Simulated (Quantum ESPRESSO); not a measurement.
# Tm2SO2: parallel and opposed starts

A self-consistent run ends on one state, which hangs on the start. Several orders of Tm2SO2 are started in Quantum ESPRESSO and their energies compared.

Method: PBE; plane waves with SSSP 1.3 efficiency PBE potentials, no spin-orbit coupling, in Quantum ESPRESSO 7.5.

## Step 1: The starting structure

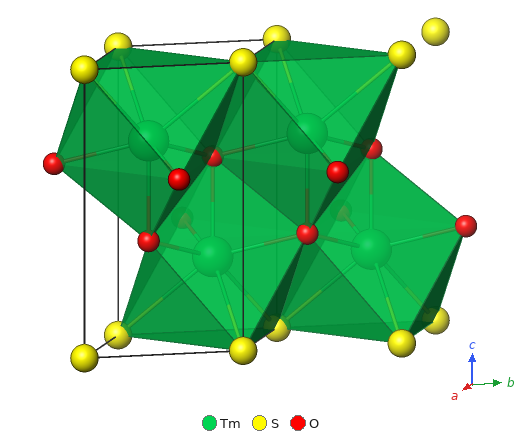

Start, viewed slightly off an axis; thulium green, sulfur yellow, oxygen red. 1×2×1 cells are drawn. Bonds to atoms that aren't drawn are left out. Some periodic images of atoms are drawn too.

The cell comes from the Crystallography Open Database.

## Step 2: Start 1: ferro ++

The signs are those of the starting moments on the seeded atoms, the atoms that are given a moment.

Contents of pw.in:

```
&CONTROL
  calculation = 'scf'
  prefix = 'pwscf'
  outdir = './tmp'
  pseudo_dir = './pseudo'
  disk_io = 'nowf'
/
&SYSTEM
  ibrav = 0
  nat = 5
  ntyp = 3
  ecutwfc = 55
  ecutrho = 440
  nbnd = 44
  occupations = 'smearing'
  smearing = 'fd'
  degauss = 0.00367493
  nspin = 2
  starting_magnetization(1) = 0.087
  starting_magnetization(2) = 0
  starting_magnetization(3) = 0
/
&ELECTRONS
  conv_thr = 1d-08
  electron_maxstep = 150
  mixing_beta = 0.3
/
ATOMIC_SPECIES
Tm    168.9342 Tm.paw.z_23.atompaw.wentzcovitch.v1.2.upf
S      32.0600 s_pbe_v1.4.uspp.F.UPF
O      15.9990 O.pbe-n-kjpaw_psl.0.1.UPF
CELL_PARAMETERS angstrom
   3.7430000000    0.0000000000    0.0000000000
  -1.8715000000    3.2415330864    0.0000000000
   0.0000000000    0.0000000000    6.5230000000
ATOMIC_POSITIONS crystal
Tm      0.3333333333    0.6666666667    0.2818000000
Tm      0.6666666667    0.3333333333    0.7182000000
S       0.0000000000    0.0000000000    0.0000000000
O       0.3333333333    0.6666666667    0.6290000000
O       0.6666666667    0.3333333333    0.3710000000
K_POINTS automatic
6 6 6 0 0 0
```

Started as:

```console
OMP_NUM_THREADS=1 mpirun -n 2 pw.x -nk 2 -in pw.in > pw.out
```

What it wrote:

```text
Program PWSCF v.7.5 starts

     file Tm.paw.z_23.atompaw.wentzcovitch.v1.2.upf: wavefunction(s)  6S 0P 5D 0D 4F 0F renormalized
     file O.pbe-n-kjpaw_psl.0.1.UPF: wavefunction(s)  2P renormalized
     Message from routine setup:
     using ibrav=0 with symmetry is DISCOURAGED, use correct ibrav instead

     K-points division:     npool     =       2
     Subspace diagonalization in iterative solution of the eigenvalue problem:

     G-vector sticks info
     --------------------
     sticks:   dense  smooth     PW     G-vecs:    dense   smooth      PW
     Sum        1519     757    223                83249    29423    4729

     Using Slab Decomposition

     bravais-lattice index     =            0
     lattice parameter (alat)  =       7.0732  a.u.
     unit-cell volume          =     534.0898 (a.u.)^3
     number of atoms/cell      =            5
     number of atomic types    =            3
     number of electrons       =        64.00
     number of Kohn-Sham states=           44
     kinetic-energy cutoff     =      55.0000  Ry
     charge density cutoff     =     440.0000  Ry
     scf convergence threshold =      1.0E-08
     mixing beta               =       0.3000
     number of iterations used =            8  plain     mixing
     Exchange-correlation= SLA  PW   PBX  PBC
                           (   1   4   3   4   0   0   0)

     celldm(1)=   7.073245  celldm(2)=   0.000000  celldm(3)=   0.000000
     celldm(4)=   0.000000  celldm(5)=   0.000000  celldm(6)=   0.000000

     crystal axes: (cart. coord. in units of alat)
               a(1) = (   1.000000   0.000000   0.000000 )
               a(2) = (  -0.500000   0.866025   0.000000 )
               a(3) = (   0.000000   0.000000   1.742720 )

     reciprocal axes: (cart. coord. in units 2 pi/alat)
               b(1) = (  1.000000  0.577350 -0.000000 )
               b(2) = (  0.000000  1.154701  0.000000 )
               b(3) = (  0.000000 -0.000000  0.573816 )

     PseudoPot. # 1 for Tm read from file:
     Tm.paw.z_23.atompaw.wentzcovitch.v1.2.upf
     Pseudo is Projector augmented-wave + core cor, Zval = 23.0
     Generated using ATOMPAW code
     Shape of augmentation charge: BESSEL
     Using radial grid of 1116 points,  8 beta functions with:
                l(1) =   0
                l(2) =   0
                l(3) =   1
                l(4) =   1
                l(5) =   2
                l(6) =   2
                l(7) =   3
                l(8) =   3
     Q(r) pseudized with 0 coefficients

     PseudoPot. # 2 for S  read from file:
     s_pbe_v1.4.uspp.F.UPF
     Pseudo is Ultrasoft + core correction, Zval =  6.0
     Generated by new atomic code, or converted to UPF format
     Using radial grid of  907 points,  6 beta functions with:
                l(1) =   0
                l(2) =   0
                l(3) =   1
                l(4) =   1
                l(5) =   2
                l(6) =   2
     Q(r) pseudized with  8 coefficients,  rinner =    1.300   1.300   1.300
                                                       1.300   1.300

     PseudoPot. # 3 for O  read from file:
     O.pbe-n-kjpaw_psl.0.1.UPF
     Pseudo is Projector augmented-wave + core cor, Zval =  6.0
     Generated using "atomic" code by A. Dal Corso  v.5.0.99 svn rev. 10869
     Shape of augmentation charge: BESSEL
     Using radial grid of 1095 points,  4 beta functions with:
                l(1) =   0
                l(2) =   0
                l(3) =   1
                l(4) =   1
     Q(r) pseudized with 0 coefficients

     atomic species   valence    mass     pseudopotential
     Tm               23.00   168.93420     Tm( 1.00)
     S                 6.00    32.06000     S ( 1.00)
     O                 6.00    15.99900     O ( 1.00)

     Starting magnetic structure
     atomic species   magnetization
     Tm              0.087
     S               0.000
     O               0.000

     12 Sym. Ops., with inversion, found

   Cartesian axes

     site n.     atom                  positions (alat units)
         1        Tm     tau(   1) = (  -0.0000000   0.5773503   0.4910984  )
         2        Tm     tau(   2) = (   0.5000000   0.2886751   1.2516213  )
         3        S      tau(   3) = (   0.0000000   0.0000000   0.0000000  )
         4        O      tau(   4) = (  -0.0000000   0.5773503   1.0961707  )
         5        O      tau(   5) = (   0.5000000   0.2886751   0.6465490  )

     number of k points=    34  Fermi-Dirac smearing, width (Ry)=  0.0037
                       cart. coord. in units 2pi/alat
        k(    1) = (   0.0000000   0.0000000   0.0000000), wk =   0.0046296
        k(    2) = (   0.0000000   0.0000000   0.0956360), wk =   0.0092593
        k(    3) = (   0.0000000   0.0000000   0.1912719), wk =   0.0092593
        k(    4) = (   0.0000000   0.0000000  -0.2869079), wk =   0.0046296
        k(    5) = (   0.0000000   0.1924501   0.0000000), wk =   0.0277778
        [... 29 further k-points ...]

     Dense  grid:    83249 G-vectors     FFT dimensions: (  48,  48,  90)

     Smooth grid:    29423 G-vectors     FFT dimensions: (  36,  36,  60)

     Generating pointlists ...
     new r_m :   0.2466 (alat units)  1.7445 (a.u.) for type    1
     new r_m :   0.3127 (alat units)  2.2115 (a.u.) for type    2
     new r_m :   0.2466 (alat units)  1.7445 (a.u.) for type    3

     Initial potential from superposition of free atoms

     starting charge      63.9912, renormalised to      64.0000
     Starting wfcs are   76 randomized atomic wfcs
     Checking if some PAW data can be deallocated...

     Self-consistent Calculation

     iteration #  1     ecut=    55.00 Ry     beta= 0.30
     Davidson diagonalization with overlap
     ethr =  1.00E-02,  avg # of iterations =  2.6

     total energy              =   -2000.53964324 Ry
     estimated scf accuracy    <       1.22994046 Ry

     total magnetization       =     3.60 Bohr mag/cell
     absolute magnetization    =     3.60 Bohr mag/cell

     iteration #  2     ecut=    55.00 Ry     beta= 0.30
     Davidson diagonalization with overlap
     ethr =  1.92E-03,  avg # of iterations =  2.2

     total energy              =   -2000.79548810 Ry
     estimated scf accuracy    <       0.18184133 Ry

     total magnetization       =     4.00 Bohr mag/cell
     absolute magnetization    =     4.00 Bohr mag/cell

     iteration #  3     ecut=    55.00 Ry     beta= 0.30
     Davidson diagonalization with overlap
     ethr =  2.84E-04,  avg # of iterations =  2.1

     total energy              =   -2000.81704327 Ry
     estimated scf accuracy    <       0.05439060 Ry

     total magnetization       =     3.88 Bohr mag/cell
     absolute magnetization    =     3.88 Bohr mag/cell

     [... further iterations left out ...]

     iteration # 17     ecut=    55.00 Ry     beta= 0.30
     Davidson diagonalization with overlap
     ethr =  4.62E-10,  avg # of iterations =  2.4

     total energy              =   -2000.86379598 Ry
     estimated scf accuracy    <       0.00000013 Ry

     total magnetization       =     3.99 Bohr mag/cell
     absolute magnetization    =     4.02 Bohr mag/cell

     iteration # 18     ecut=    55.00 Ry     beta= 0.30
     Davidson diagonalization with overlap
     ethr =  1.97E-10,  avg # of iterations =  2.0

     total energy              =   -2000.86379591 Ry
     estimated scf accuracy    <       0.00000005 Ry

     total magnetization       =     3.99 Bohr mag/cell
     absolute magnetization    =     4.02 Bohr mag/cell

     iteration # 19     ecut=    55.00 Ry     beta= 0.30
     Davidson diagonalization with overlap
     ethr =  8.21E-11,  avg # of iterations =  2.9

     total energy              =   -2000.86379615 Ry
     estimated scf accuracy    <       0.00000002 Ry

     total magnetization       =     3.99 Bohr mag/cell
     absolute magnetization    =     4.02 Bohr mag/cell

     iteration # 20     ecut=    55.00 Ry     beta= 0.30
     Davidson diagonalization with overlap
     ethr =  2.53E-11,  avg # of iterations =  2.0

     Magnetic moment per site  (integrated on atomic sphere of radius R)
     atom   1 (R=0.247)  charge= 19.1246  magn=  1.8066
     atom   2 (R=0.247)  charge= 19.1246  magn=  1.8066
     atom   3 (R=0.313)  charge=  5.2709  magn=  0.1443
     atom   4 (R=0.247)  charge=  6.0430  magn=  0.0868
     atom   5 (R=0.247)  charge=  6.0430  magn=  0.0868

     End of self-consistent calculation

     [... lines left out ...]
     the Fermi energy is    12.3288 ev

!    total energy              =   -2000.86379620 Ry
     estimated scf accuracy    <          1.1E-09 Ry
     smearing contrib. (-TS)   =      -0.00539064 Ry
     internal energy E=F+TS    =   -2000.85840556 Ry

     The total energy is F=E-TS. E is the sum of the following terms:
     one-electron contribution =    -643.99515136 Ry
     hartree contribution      =     318.35519557 Ry
     xc contribution           =     -94.72698262 Ry
     ewald contribution        =    -584.87694773 Ry
     one-center paw contrib.   =    -995.61451942 Ry

     total magnetization       =     3.99 Bohr mag/cell
     absolute magnetization    =     4.02 Bohr mag/cell

     convergence has been achieved in  20 iterations

=------------------------------------------------------------------------------=
   JOB DONE.
=------------------------------------------------------------------------------=
```

It took 4.1 min on 2 MPI ranks of Arm Neoverse V2, shared host; peak memory 1.1 GiB.

Spin moment in the atom's sphere by atom:

| atom | spin moment in the atom's sphere (μB) |
| --- | --- |
| Tm1 | 1.81 |
| Tm2 | 1.81 |
| S3 | 0.14 |
| O4 | 0.09 |
| O5 | 0.09 |

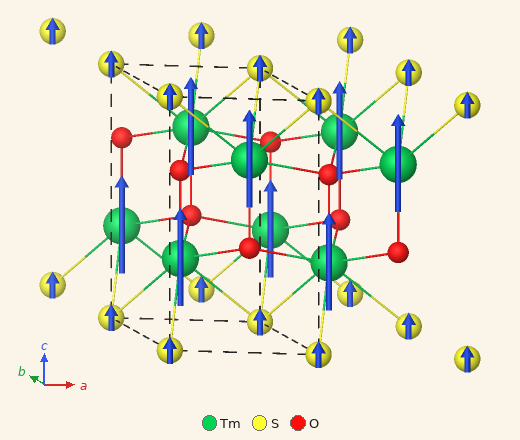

Spin moment in the atom's sphere as arrows, the longest 1.81 μB. Up and down stand for the sign. Arrows give size and sign along the axis of quantisation, drawn up and down the page. Each arrow also spans its atom, so small moments look longer than they are. Bonds to atoms that aren't drawn are left out. 2×2×1 cells are drawn. Some periodic images of atoms are drawn too.

This step gave:

| Item | Value |
| --- | --- |
| smearing term TS | 0.07334 eV |
| magnetization | 3.994 μB |
| absolute magnetization | 4.017 μB |
| final state | ferromagnetic |

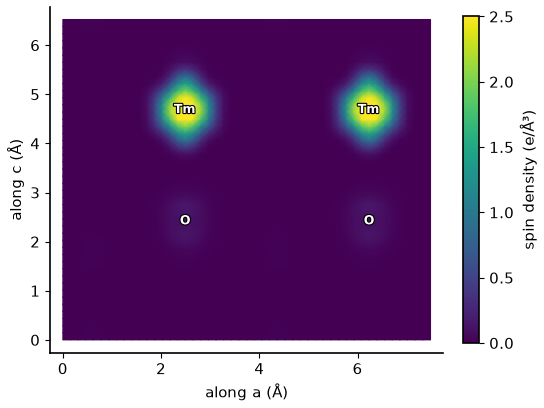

Spin density in the ac plane at fractional y = 0.333, with atoms of Tm and O within 0.2 Å of it.

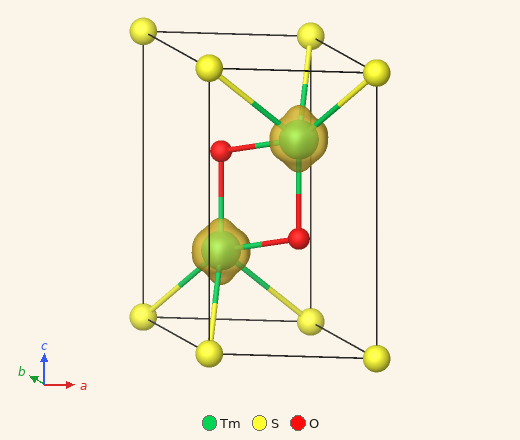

Surface of spin density = 0.5 e/Å³, which holds about 70 % of the integral of its size. Bonds to atoms that aren't drawn are left out.

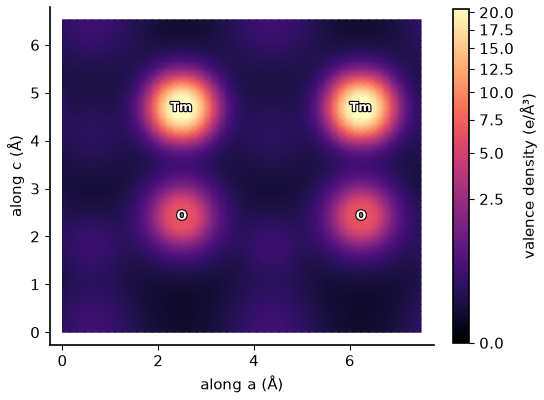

Valence density in the ac plane at fractional y = 0.333, with atoms of Tm and O within 0.2 Å of it. It is the smooth field of the valence electrons, not physical close to the nuclei. The colour scale is stretched toward low values.

[end of part 1 of 2]

[Logs and program files are shortened in this print: banners, set-up blocks, solver, clock and traceback lines can be left out without a mark of their own.]

[Logs are printed without paths, hosts, clocks, repeated set-up lines and the standing remarks that a program may print on its own settings, such as how far it seeks lower states.]

[Hosts, paths, dates, database ids (printed as entryN), source tags and the programs' standing remarks are cut or masked in the printed files.]

[Where a cell is said to come from a database of computed structures, the database is the Materials Project.]
